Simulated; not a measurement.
## C2H4MgO: single-point calculation

The run: single-point calculation of C2H4MgO. Method and program: RKS r2SCAN-D4/def2-TZVPP.

The geometry is a minimum found at another level. The geometry comes from this level: PBE0-D4/def2-TZVP.

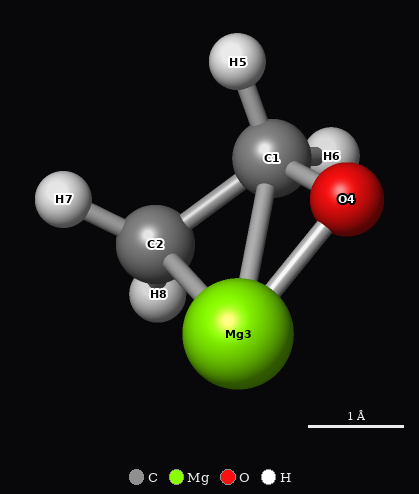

Figure 1. The structure as given in the input (ball-and-stick view, seen at a tilt; atoms are numbered from 1 in the order of the input). Sticks mark near contacts.

## Input file
```yaml
crystal:
  periodic: [false, false, false]
  atoms:
    - {symbol: C, position_ang: [0.096440, 0.664530, -0.199253]}
    - {symbol: C, position_ang: [0.063749, -0.683482, 0.566341]}
    - {symbol: Mg, position_ang: [-0.875912, -1.169984, -1.216271]}
    - {symbol: O, position_ang: [-0.500561, 0.608441, -1.488401]}
    - {symbol: H, position_ang: [1.145811, 0.977165, -0.301372]}
    - {symbol: H, position_ang: [-0.426536, 1.417939, 0.407560]}
    - {symbol: H, position_ang: [1.039048, -1.128741, 0.759586]}
    - {symbol: H, position_ang: [-0.542020, -0.685848, 1.471801]}
basis:
  gaussian: {orbitals: def2-TZVPP}
hamiltonian: {xc: r2scan, dispersion: d4}
```

Hardware: 2 threads of Arm Neoverse V1, 23 GiB of memory available, shared host.

Launched with:
```bash
dft run in.yaml --threads 2 --pin off --events-out ev --progress --plain --max-ram 4352MiB
```

## Log
```
Functional definition: r2SCAN
  name "r2SCAN"
  cite "Furness, Kaplan, Ning, Perdew & Sun, J. Phys. Chem. Lett. 11, 8208 (2020) doi:10.1021/acs.jpclett.0c02405"
  cite "Furness, Kaplan, Ning, Perdew & Sun, J. Phys. Chem. Lett. 11, 9248 (2020) doi:10.1021/acs.jpclett.0c03077"
  parent r2scan
  parameter k0 = 0.174
  parameter k1 = 0.065
  parameter a1 = 4.9479
  exchange = r2scan_x(k0 = k0, k1 = k1, a1 = a1)
  correlation = r2scan_c
1035 factors; their error is unknown
mean field evaluation 1: about -9612.5026 eV, gradient 8.1e1 eV
mean field evaluation 2: about -9440.3571 eV, gradient 2.2e2 eV
mean field evaluation 4: about -9626.3364 eV, gradient 3.0e1 eV
mean field evaluation 8: about -9628.4365 eV, gradient 4.4e-1 eV
mean field evaluation 16: about -9628.4182 eV, gradient 2.7e-4 eV
mean field -9628.41818243 eV, -353.8378418279 hartree, gradient 7.7e-5 eV, S^2 0.000000; 0 other end points of the search recorded, 0 dependent functions left out
reference -9628.41819664 eV, -353.8378423502 hartree; 18, 18 occupied and 163, 163 virtual orbitals, 1035 factors
Total energy: -9628.44854535 eV, -353.8389576448 hartree
```

## Key numbers

| quantity | value |
| --- | --- |
| outcome | converged |
| total energy | −9628.4485 eV |
| mean-field energy | −9628.4182 eV |
| dispersion energy | −0.0303 eV |
| SCF solution under orbital rotations | stable |
| wall time | 4.5 s (CPU time 8.5 s) |
| peak memory | 0.21 GiB |
